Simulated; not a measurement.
# Cost against accuracy in the optics of GaO (model structure)

How far do the settings move the optical read-outs of GaO (model structure)? The structure is a model built here, which may or may not match a known phase.

Program: an electronic-structure code. Level of theory: DFT, PBE, plane-wave PAW, default files, scalar-relativistic, independent-particle optical response without local fields. Results are calculated unless marked as measured.

## (1) Set-up

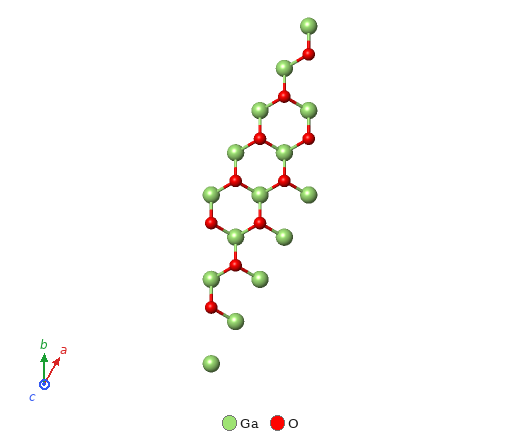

Start, viewed from above; gallium green, oxygen red. 4×2×1 cells are drawn. Some periodic images of atoms are drawn too.

The cell holds 4 atoms: 2 Ga and 2 O. Its edges and angles: a = 3.031 Å, b = 5.249 Å, c = 31.662 Å, α = 90.0°, β = 90.0°, γ = 30.0°. All S replaced by O in a single layer of GaS. Vacuum lies along c. The height across the vacuum is the one that the program set for its solve, not the one typed.

As a file:

```cif
data_structure
_symmetry_space_group_name_H-M 'P 1'
_symmetry_Int_Tables_number 1
_cell_length_a 3.0307
_cell_length_b 5.2493
_cell_length_c 31.6620
_cell_angle_alpha 90.000
_cell_angle_beta 90.000
_cell_angle_gamma 30.000
_cell_volume 251.85
loop_
_atom_site_label
_atom_site_type_symbol
_atom_site_fract_x
_atom_site_fract_y
_atom_site_fract_z
_atom_site_occupancy
Ga1 Ga 0.00000 0.00000 0.35921 1
Ga2 Ga 0.00000 0.00000 0.29299 1
O3 O 0.00000 0.66667 0.38818 1
O4 O 0.00000 0.66667 0.26402 1
```

## (2) Relaxation

Spectra hang on bond lengths, so the cell is first brought to its minimum.

This step: DFT, PBE, plane-wave PAW, default files, scalar-relativistic, relaxation.

input.yaml reads:

```yaml
crystal:
  lattice:
    - [3.0306674, 0.0, 0.0]
    - [4.5460011, 2.62463496, 0.0]
    - [0.0, 0.0, 20.65]
  atoms:
    - { symbol: Ga, position: [0.0, 0.0, 0.55076341] }
    - { symbol: Ga, position: [0.0, 0.0, 0.44923659] }
    - { symbol: O, position: [0.0, 0.66666667, 0.59518139] }
    - { symbol: O, position: [0.0, 0.66666667, 0.40481861] }
  periodic: [true, true, false]
kpoints:
  mp_grid: { grid: [17, 17, 1] }
scf:
  occupations: { method: fermi_dirac, width: 0.05 }
hamiltonian:
  xc: pbe
  pseudopotentials: { kind: paw }
output:
  forces: true
  stress: true
relax:
  f_tol: 0.02
  max_steps: 50
  cell: {}
```

Run with:

```
$ dft run input.yaml --threads 4 --pin off --max-ram 8192MiB --backend cpu --events-out ev --progress --plain --runs-dir out
```

Numbers of over 12 decimals in the logs are rounded to 6 here.

The log of the run:

```text
[...]
cell:  # Å, volume = 263.3822 Å³
    - [3.099266, 2.324071577779095e-16, 0]
    - [4.648899, 2.684043, 0]
    - [0, 0, 31.661982814]
  atoms:
    - { symbol: Ga, position: [-2.1572815742970392e-18, 1.994190472435225e-17, 0.365652] }
    - { symbol: Ga, position: [2.1572815742970454e-18, 1.7065529291956193e-17, 0.286550] }
    - { symbol: O, position: [-2.220446049250313e-16, 0.666667, 0.388782] }
    - { symbol: O, position: [-2.220446049250313e-16, 0.666667, 0.263420] }
[key lines of the parts left out:]
SCF converged after 6 iterations
Free energy (F): -8701.692865 eV
Fermi energy:    -6.031894 eV
P = ½ c Tr σ = 0.0177 N/m
```

Wall time 30 s (4 threads of Arm Neoverse V2, shared host); peak memory 0.63 GiB; 1.9 min of CPU time.

With the open boundary the program solves in a cell lengthened to 31.7 Å along the normal; volumes below are of that cell.

The steps of the relaxation:

```csv
step,energy less that of the first step (eV),largest force component (eV/Å),volume (Å³)
1,0.0000,6.6062,251.85
2,-0.9673,1.6739,266.95
3,-1.0592,0.6837,265.35
4,-1.0834,0.0838,262.83
5,-1.0843,0.0120,262.84
6*,-1.0939,0.0098,262.84
7,-1.0936,0.0051,263.38
8*,-1.0940,0.0052,263.38
```

Relaxation steps marked * repeat the geometry before them on a plane-wave basis chosen anew for their cell, so energy and pressure can jump there.

Forces are held to the 12 operations that the run works with; a distortion that breaks them can't arise in this run.

```csv
cell as run,before,after,change
a (Å),3.031,3.099,+2.3 %
b (Å),5.249,5.368,+2.3 %
```

The atoms that moved most (Å, along periodic axes as changes of fractional coordinates times the final cell, across vacuum about the mean position):

```csv
atom,dx,dy,dz,length
Ga2,0.000,0.000,-0.204,0.204
Ga1,0.000,0.000,0.204,0.204
O3,0.000,0.000,0.019,0.019
O4,0.000,0.000,-0.019,0.019
```

Final coordinates:

```xyz
4
Lattice="3.0993 0.0000 0.0000 4.6489 2.6840 0.0000 0.0000 0.0000 31.6620" Properties=species:S:1:pos:R:3
Ga    0.0000    0.0000   11.5773
Ga    0.0000    0.0000    9.0727
O     3.0993    1.7894   12.3096
O     3.0993    1.7894    8.3404
```

The relaxation ends with a largest force component of 0.0052 eV/Å.

## (3) Spectrum

The spectrum is a sum over vertical transitions between filled and empty bands at the fixed density, so many empty bands are needed.

This step: DFT, PBE, plane-wave PAW, default files, scalar-relativistic, independent-particle optical response without local fields.

input.yaml reads:

```yaml
crystal:
  lattice:
    - [3.0992659645, 0.0, 0.0]
    - [4.6488989467, 2.6840430583, 0.0]
    - [0.0, 0.0, 18.97]
  atoms:
    - { symbol: Ga, position: [0.0, 0.0, 0.5660127689] }
    - { symbol: Ga, position: [0.0, 0.0, 0.4339872311] }
    - { symbol: O, position: [0.0, 0.6666666667, 0.6046176694] }
    - { symbol: O, position: [0.0, 0.6666666667, 0.3953823306] }
kpoints:
  mp_grid: { grid: [17, 17, 1] }
scf:
  occupations: { method: fixed }
hamiltonian:
  xc: pbe
  pseudopotentials: { kind: paw }
output:
  optics:
    e_range: [0, 12]
    de: 0.05
    sigma: 0.05
    nscf_kmesh: { grid: [30, 30, 1] }
    bands: { spectra_wanted_up_to: 12 }
```

The log of the run:

```text
[...]
Crystal: 4 atoms, lattice volume = 157.803 Å³
Basis set: ecut = 420 eV, 3063 PW (Γ)
Bands: 23, of which v1, the nominal top of the filled ones, is band 19 counted from 1 (18 counted from 0)
[...]
k-points: 33 of 289 (time reversal used)
[...]
SCF 1 converged in 10 iterations: F = -8701.693023 eV  dr2 = 3.82e-12
[...]
SCF converged after 10 iterations
Free energy (F): -8701.693023 eV
[...]
Fermi energy:    -2.186699 eV
[...]
(head of the table of spectra)
# eps_inf(xx yy zz) = 2.656907 2.656907 2.605301
# eps_inf_bands = all
# eps_inf_summed_bands(xx yy zz) = 2.589035 2.589035 2.526399
# eps_inf_completed(xx yy zz) = 2.656907 2.656907 2.605301
# k_sum = mesh_cells
# eps2_relative_error = 0.0098
# eps_inf_relative_error = 0.0038
# f_sum_n_eff(xx yy zz) = 11.680774 11.680774 10.522763 of n_electrons = 38.000000
# f_sum_n_eff_momentum_only(xx yy zz) = 11.598874 11.598874 10.412620
# n_bands = 41
# n_bands_set_by = photon_energy
# valid_up_to_ev = 16.255951
# evaluated_top_ev = 39.700000
# all_electron_strengths = true
# band_completion = completed
# lanczos_steps = 10
# wanted_up_to_ev = 12.000000
# change_inside_cells = 0.0010 (estimated)
```

Run time: 38 s. Hardware: 4 threads; peak memory 1.4 GiB; 2.5 min of CPU time.

This step gave:

| Item | Value |
| --- | --- |
| static polarisability along x | 2.501 Å |
| onset (0.5 % absorbance, or the direct gap if higher) | 3.107 eV |
| strongest absorbance peak | 3.762 eV |
| peak absorbance | 18.83 % |
| least direct gap on the mesh | 2.181 eV |
| bands summed | 41 |
| spectra valid up to | 16.26 eV |
| program's estimate of the k-sum error in Im epsilon | 0.98 % |
| electrons in the f-sum | 11.68 |

The absorbance of the free sheet, E ∥ x or y has structure finer than the step of the table below, so its rows give means over 0.5 eV, whole bins alone (the curve runs from 0 to 12 eV). Peaks (eV: height): 3.75: 18.7, 6.25: 12.9, 8.40: 14.2, 10.35: 12.0, 11.30: 14.6, 11.55: 15.3.

Table of absorbance of the free sheet, E ∥ x or y by photon energy; means over each step:

```csv
photon energy (eV),"absorbance of the free sheet, E ∥ x or y (%)"
2.5,0
3.0,1.19
3.5,9.79
4.0,9.62
4.5,4.57
5.0,3.51
5.5,4.03
6.0,9.05
6.5,10.9
7.0,10.5
7.5,10.2
8.0,11.8
8.5,11.2
9.0,6.79
9.5,7.82
10.0,11.2
10.5,10.5
11.0,8.63
11.5,13.5
```

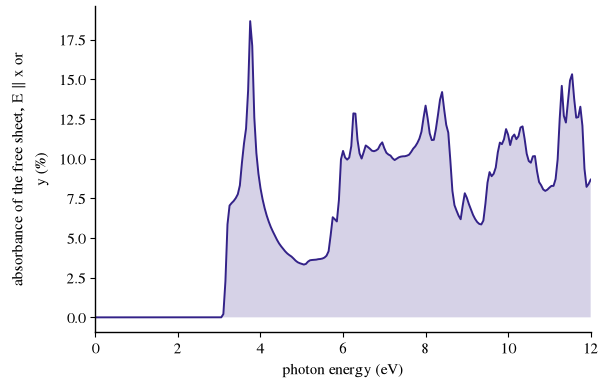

Absorbance of the free sheet, E ∥ x or y, plotted against photon energy.

## (4) Line width, 0.3 eV

Only the lines' width or shape changes, not the transitions.

Edit input.yaml of step 3 so:

```diff
@@ -21,3 +21,3 @@
     de: 0.05
-    sigma: 0.05
+    sigma: 0.3
     nscf_kmesh: { grid: [30, 30, 1] }
```

The log of the run:

```text
[...]
Crystal: 4 atoms, lattice volume = 157.803 Å³
Basis set: ecut = 420 eV, 3063 PW (Γ)
Bands: 23, of which v1, the nominal top of the filled ones, is band 19 counted from 1 (18 counted from 0)
[...]
k-points: 33 of 289 (time reversal used)
[...]
SCF 1 converged in 10 iterations: F = -8701.693023 eV  dr2 = 3.82e-12
[...]
SCF converged after 10 iterations
Free energy (F): -8701.693023 eV
[...]
Fermi energy:    -2.186699 eV
[...]
(head of the table of spectra)
# eps_inf(xx yy zz) = 2.659657 2.659657 2.609025
# eps_inf_bands = all
# eps_inf_summed_bands(xx yy zz) = 2.595862 2.595862 2.536198
# eps_inf_completed(xx yy zz) = 2.659657 2.659657 2.609025
# k_sum = mesh_cells
# eps2_relative_error = 0.0025
# eps_inf_relative_error = 0.0039
# f_sum_n_eff(xx yy zz) = 11.938098 11.938098 10.901493 of n_electrons = 38.000000
# f_sum_n_eff_momentum_only(xx yy zz) = 11.782704 11.782704 10.737229
# n_bands = 43
# n_bands_set_by = photon_energy
# valid_up_to_ev = 16.170511
# evaluated_top_ev = 41.900000
# all_electron_strengths = true
# band_completion = completed
# lanczos_steps = 9
# wanted_up_to_ev = 12.000000
# change_inside_cells = 0.0003 (estimated)
```

Run time: 36 s. Hardware: 4 threads; peak memory 1.3 GiB.

Read-outs, printed or worked out from the files:

```
static polarisability along x                         : 2.505 Å
onset (0.5 % absorbance, or the direct gap if higher) : 2.859 eV
strongest absorbance peak                             : 11.52 eV
peak absorbance                                       : 12.88 %
bands summed                                          : 43
spectra valid up to                                   : 16.17 eV
program's estimate of the k-sum error in Im epsilon   : 0.25 %
electrons in the f-sum                                : 11.94
```

The absorbance of the free sheet has structure finer than the step of the table below, so its rows give means over 0.5 eV, whole bins alone (the curve runs from 0 to 12 eV). Peaks (eV: height): base run 3.75: 18.7, 6.25: 12.9, 8.40: 14.2, 10.35: 12.0, 11.30: 14.6, 11.55: 15.3; line width, 0.3 eV 3.75: 11.8, 8.20: 12.1, 10.15: 11.2, 11.50: 12.9.

The runs together. Absorbance of the free sheet against photon energy; means over each step:

```csv
photon energy (eV),base run (%),"line width, 0.3 eV (%)"
2.0,0,0
2.5,0,0.0257
3.0,1.19,1.94
3.5,9.79,9.10
4.0,9.62,9.49
4.5,4.57,4.89
5.0,3.51,3.65
5.5,4.03,4.47
6.0,9.05,8.74
6.5,10.9,10.8
7.0,10.5,10.5
7.5,10.2,10.4
8.0,11.8,11.8
8.5,11.2,10.7
9.0,6.79,7.23
9.5,7.82,8.17
10.0,11.2,10.9
10.5,10.5,10.3
11.0,8.63,9.59
11.5,13.5,12.4
```

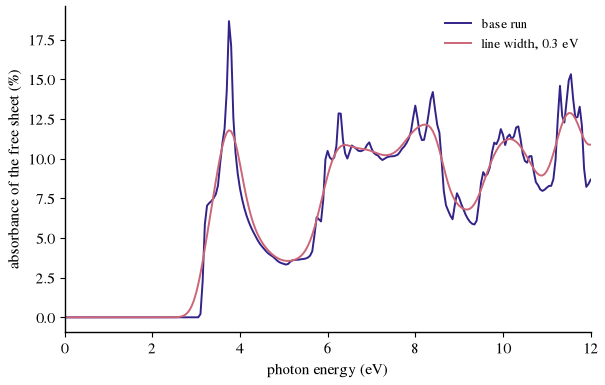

Absorbance of the free sheet against photon energy.

The static polarisability hardly moves (2.501 to 2.505 Å), the least direct gap stays at 2.18 eV and the onset goes from 3.11 to 2.86 eV, at about the same cost.

## (5) Outcome

```
static polarisability along x                         : 2.50 Å
onset (0.5 % absorbance, or the direct gap if higher) : 3.11 eV
strongest absorbance peak                             : 3.76 eV
peak absorbance                                       : 18.8 %
```

What this shows: The static polarisability changes by under 1 % in “line width, 0.3 eV”. The absorbance passes 0.5 % only at 3.11 eV, 0.93 eV above the least direct gap: the lowest transitions are weak or forbidden for this polarisation, or few states take part. Excitons and phonon-assisted transitions are missing, and so are local fields; PBE gaps are as a rule too small, which pulls the onset down and the polarisability up. In the base run ε includes the program's bounded estimate of what the bands above those summed add. In the base run the cell is 19.0 Å high, and the in-plane polarisability is (ε − 1) times that height over 4π; a run in another cell uses its own height. Besides steps told in other documents, this task had 1 step that the program refused or didn't finish; those not told in a step above aren't shown.

[Logs are printed without paths, hosts, clocks, repeated set-up lines and the standing remarks that a program may print on its own settings, such as how far it seeks lower states.]

[Hosts, paths, dates, database ids (printed as entryN), source tags and the programs' standing remarks are cut or masked in the printed files.]
